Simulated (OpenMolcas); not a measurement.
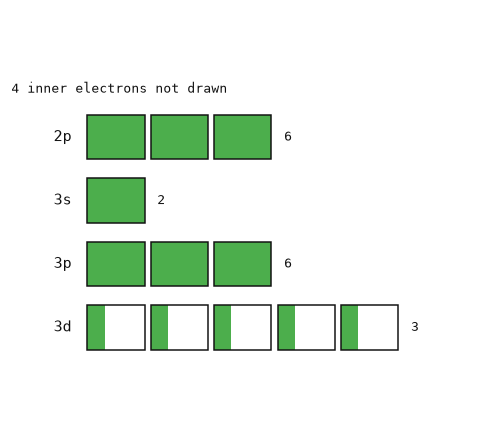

Fig. 1: The outer shells of the leading configuration of the lowest level: a box for each of the 2l + 1 orbitals, shaded by the share of the shell that is filled, with the electron count at the right.

## Run report: Mn⁴⁺, multiconfigurational calculation

System: Mn⁴⁺, among 5 point charges of −2 e at 1.77 Å, trigonal bipyramid (D3h), axial distortion 1.03, whose field is part of the energies.
Method: state-averaged SS-CASPT2, IPEA shift 0.25, imaginary shift 0.1 hartree, closed shells 3s 3p correlated, active space 3 electrons in the shell 3d, basis ANO-RCC-VDZP, DKH2 scalar Hamiltonian, spin-orbit coupling by RASSI with atomic mean-field integrals (OpenMolcas).

Input:
```
&GATEWAY
Coord
1

Mn 0.0 0.0 0.0
Basis=ANO-RCC-VDZP
Group=NoSym
NoMove
AngMom=0.0 0.0 0.0
AMFI
XField
5 Angstrom 0
1.770000 0.000000 0.000000 -2.000000
-0.885000 1.532865 0.000000 -2.000000
-0.885000 -1.532865 0.000000 -2.000000
0.000000 0.000000 1.823100 -2.000000
0.000000 0.000000 -1.823100 -2.000000
&SEWARD
&RASSCF
FileOrb=start.orb
Symmetry=1
Spin=4
nActEl=3 0 0
Inactive=9
Ras2=5
CIRoot=10 10 1
SDav=10
CIMx=300
Iter=120 100
PrWF=0.3
OrbListing=Nothing
MaxOrb=0
>>> COPY $Project.JobIph JOB001
&RASSCF
FileOrb=start.orb
Symmetry=1
Spin=2
nActEl=3 0 0
Inactive=9
Ras2=5
CIRoot=40 40 1
SDav=40
CIMx=300
Iter=120 100
PrWF=0.3
OrbListing=Nothing
MaxOrb=0
>>> COPY $Project.JobIph JOB002
&RASSI
NrOfJobIphs=2 10 40
1 2 3 4 5 6 7 8 9 10
1 2 3 4 5 6 7 8 9 10 11 12 13 14 15 16 17 18 19 20 21 22 23 24 25 26 27
28 29 30 31 32 33 34 35 36 37 38 39 40
IphNames
JOB001
JOB002
EJob
SpinOrbit
DIPRint=1.0
SOCoupling=1000.0
Subsets=2
Property=9
'ANGMOM' 1 'ANGMOM' 2 'ANGMOM' 3 'MLTPL  1' 1 'MLTPL  1' 2 'MLTPL  1' 3
'AMFI' 1 'AMFI' 2 'AMFI' 3
SOProperty=3
'ANGMOM' 1 'ANGMOM' 2 'ANGMOM' 3
>>> COPY JOB001 $Project.JobIph
&CASPT2
Multistate=10 1 2 3 4 5 6 7 8 9 10
NoMult
Frozen=5
IPEA=0.25
Imaginary=0.1
MaxIter=60
WThr=0.0 0.3 0.05
PrWF=0.5
NoMix
>>> COPY JOB002 $Project.JobIph
&CASPT2
Multistate=40 1 2 3 4 5 6 7 8 9 10 11 12 13 14 15 16 17 18 19 20 21 22
23 24 25 26 27 28 29 30 31 32 33 34 35 36 37 38 39 40
NoMult
Frozen=5
IPEA=0.25
Imaginary=0.1
MaxIter=60
WThr=0.0 0.3 0.05
PrWF=0.5
NoMix
```

The file start.orb holds starting orbitals from an earlier step. A driver script formed the levels outside the program, from RASSI's spin-orbit matrix and the CASPT2 energies (for multi-state variants, the effective Hamiltonian), averaged over the components of each term or state. The log and the time are those of the CASPT2 step.

Hardware: 1 thread of Intel Xeon (Sapphire Rapids), 360 GiB of memory available, shared host.

Run as:
```bash
OMP_NUM_THREADS=1 MOLCAS_MEM=1689 MOLCAS_PROJECT=a pymolcas a.inp > a.log  # once for each step of the input, in one work folder
```

Log (extracts):
```
--- CASPT2 ---
Orbital specifications:
      -----------------------

      Symmetry species                           1
                                                 a
      Frozen orbitals                            5
      Inactive orbitals                          4
      Active orbitals                            5
      Secondary orbitals                        20
      Deleted orbitals                           0
      Number of basis functions                 34
Type of calculation                        SS-CASPT2
      Fock operator                              state-specific
      IPEA shift                                 0.25
      Real shift                                 0.00
      Imaginary shift                            0.10
      The input orbitals will be transformed to quasi-canonical
Reference energy:       -1165.3874266982
      E2 (Non-variational):      -0.2281539155
      Shift correction:          -0.0000531887
      E2 (Variational):          -0.2282071042
      Total energy:           -1165.6156338024
      Residual norm:              0.0000001917
      Reference weight:           0.96772
      Contributions to the CASPT2 correlation energy
      Active & Virtual Only:         -0.0117411757
      One Inactive Excited:          -0.0997322071
      Two Inactive Excited:          -0.1166805327
Reference energy:       -1165.3874266975
      E2 (Non-variational):      -0.2287608536
      Shift correction:          -0.0000539038
      E2 (Variational):          -0.2288147574
      Total energy:           -1165.6162414549
      Residual norm:              0.0000002092
      Reference weight:           0.96751
      Contributions to the CASPT2 correlation energy
      Active & Virtual Only:         -0.0118789363
      One Inactive Excited:          -0.1001768397
      Two Inactive Excited:          -0.1167050776
::    CASPT2 Root  1     Total energy:  -1165.61563380
::    CASPT2 Root  2     Total energy:  -1165.61624145
::    CASPT2 Root  3     Total energy:  -1165.60809708
::    CASPT2 Root  4     Total energy:  -1165.60809691
::    CASPT2 Root  5     Total energy:  -1165.59810398
::    CASPT2 Root  6     Total energy:  -1165.59969919
::    CASPT2 Root  7     Total energy:  -1165.59961039
::    CASPT2 Root  8     Total energy:  -1165.53184627
::    CASPT2 Root  9     Total energy:  -1165.53184609
::    CASPT2 Root 10     Total energy:  -1165.52056368
--- CASPT2 ---
Orbital specifications:
      -----------------------

      Symmetry species                           1
                                                 a
      Frozen orbitals                            5
      Inactive orbitals                          4
      Active orbitals                            5
      Secondary orbitals                        20
      Deleted orbitals                           0
      Number of basis functions                 34
Type of calculation                        SS-CASPT2
      Fock operator                              state-specific
      IPEA shift                                 0.25
      Real shift                                 0.00
      Imaginary shift                            0.10
      The input orbitals will be transformed to quasi-canonical
Reference energy:       -1165.2898234231
      E2 (Non-variational):      -0.2393103193
      Shift correction:          -0.0000667123
      E2 (Variational):          -0.2393770316
      Total energy:           -1165.5292004547
      Residual norm:              0.0000002688
      Reference weight:           0.96451
      Contributions to the CASPT2 correlation energy
      Active & Virtual Only:         -0.0141090247
      One Inactive Excited:          -0.1060379184
      Two Inactive Excited:          -0.1191633762
Reference energy:       -1165.2898234231
      E2 (Non-variational):      -0.2392333112
      Shift correction:          -0.0000665759
      E2 (Variational):          -0.2392998871
      Total energy:           -1165.5291233102
      Residual norm:              0.0000002677
      Reference weight:           0.96454
      Contributions to the CASPT2 correlation energy
      Active & Virtual Only:         -0.0141090931
      One Inactive Excited:          -0.1060065590
      Two Inactive Excited:          -0.1191176591
::    CASPT2 Root  1     Total energy:  -1165.52920045
::    CASPT2 Root  2     Total energy:  -1165.52912331
::    CASPT2 Root  3     Total energy:  -1165.52569049
::    CASPT2 Root  4     Total energy:  -1165.52567017
::    CASPT2 Root  5     Total energy:  -1165.52509588
::    CASPT2 Root  6     Total energy:  -1165.52509552
::    CASPT2 Root  7     Total energy:  -1165.52575598
::    CASPT2 Root  8     Total energy:  -1165.52193189
::    CASPT2 Root  9     Total energy:  -1165.52187903
::    CASPT2 Root 10     Total energy:  -1165.49884944
::    CASPT2 Root 11     Total energy:  -1165.49884932
::    CASPT2 Root 12     Total energy:  -1165.50337387
::    CASPT2 Root 13     Total energy:  -1165.49924290
::    CASPT2 Root 14     Total energy:  -1165.49924289
::    CASPT2 Root 15     Total energy:  -1165.49342058
::    CASPT2 Root 16     Total energy:  -1165.49323592
::    CASPT2 Root 17     Total energy:  -1165.49504518
::    CASPT2 Root 18     Total energy:  -1165.49504716
::    CASPT2 Root 19     Total energy:  -1165.48410045
::    CASPT2 Root 20     Total energy:  -1165.48433969
::    CASPT2 Root 21     Total energy:  -1165.48385722
::    CASPT2 Root 22     Total energy:  -1165.48383903
::    CASPT2 Root 23     Total energy:  -1165.48276944
::    CASPT2 Root 24     Total energy:  -1165.49153363
::    CASPT2 Root 25     Total energy:  -1165.48067609
::    CASPT2 Root 26     Total energy:  -1165.48067526
::    CASPT2 Root 27     Total energy:  -1165.46867848
::    CASPT2 Root 28     Total energy:  -1165.46868364
::    CASPT2 Root 29     Total energy:  -1165.41556547
::    CASPT2 Root 30     Total energy:  -1165.41570912
```

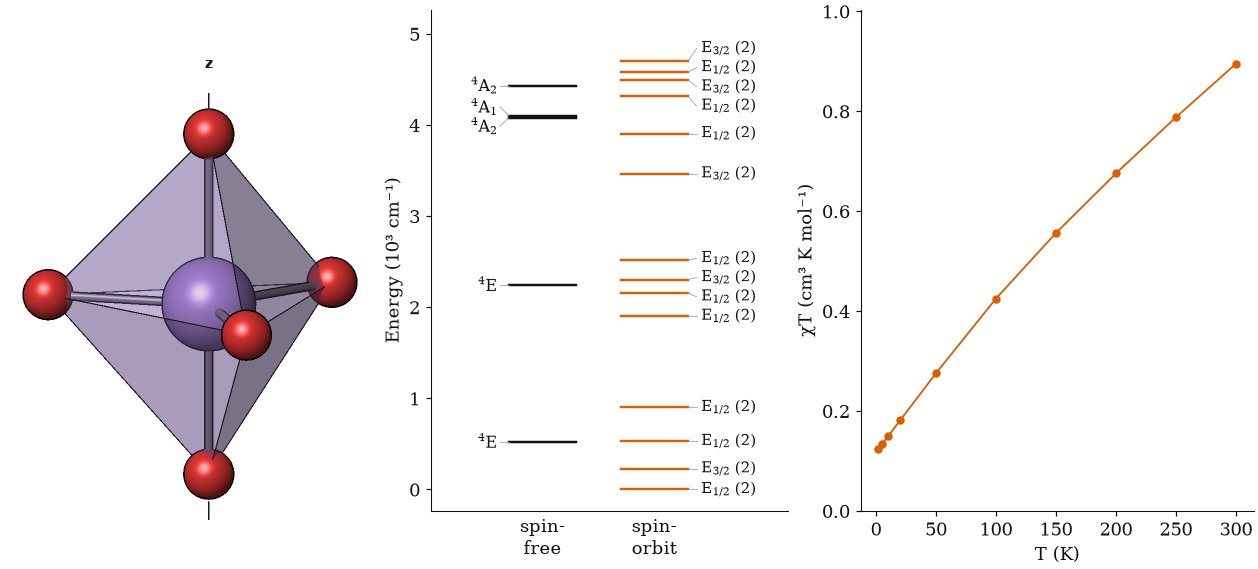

Fig. 2: Mn⁴⁺ (3d³) among 5 point charges of −2 e at 1.77 Å, arranged as: trigonal bipyramid (D3h), axial distortion 1.03, with its levels and susceptibility. Labels give the representation in O, Td, D4 or D3 as the site allows (double group for half-integer spin) where it could be assigned and, in brackets, the degeneracy; spin-free states, where drawn, share the zero of the spin-orbit levels. Powder susceptibility by Van Vleck's formula. The ground level is E₁/₂, a Kramers doublet, 100 % from states of spin multiplicity 4. Its principal g values are 0.05, 0.05 and 1.94, easy-axis. The next level lies at 227 cm⁻¹ (E₃/₂). The lowest spin-free state is ⁴E, from the free-ion F term; of the same spin there follow at 1,720 cm⁻¹ (⁴E), 3,560 cm⁻¹ (⁴A₂) and 3,580 cm⁻¹ (⁴A₁) above it. χT is 0.124 cm³ K mol⁻¹ at 2 K and 0.895 at 300 K, an effective moment of 2.68 μB.

Summary:

- outcome: converged
- energy of the lowest spin-free term: −1165.61594 hartree
- energy of the lowest spin-orbit level: −1165.61830 hartree
- CASPT2 correlation energy: −0.2285 hartree
- largest spread among components of a term: 133.4 cm⁻¹
- lowest reference weight: 0.959
- wall time: 4.3 s

Remarks:

The components of ⁴E, which symmetry makes degenerate, are split by 133 cm⁻¹ in CASPT2, and those of 1 more by over 50 cm⁻¹. This is an artefact; the levels of such states rest on averages and are uncertain by about as much. To bear in mind: point charges lack covalency, field too small at true ligand charges.
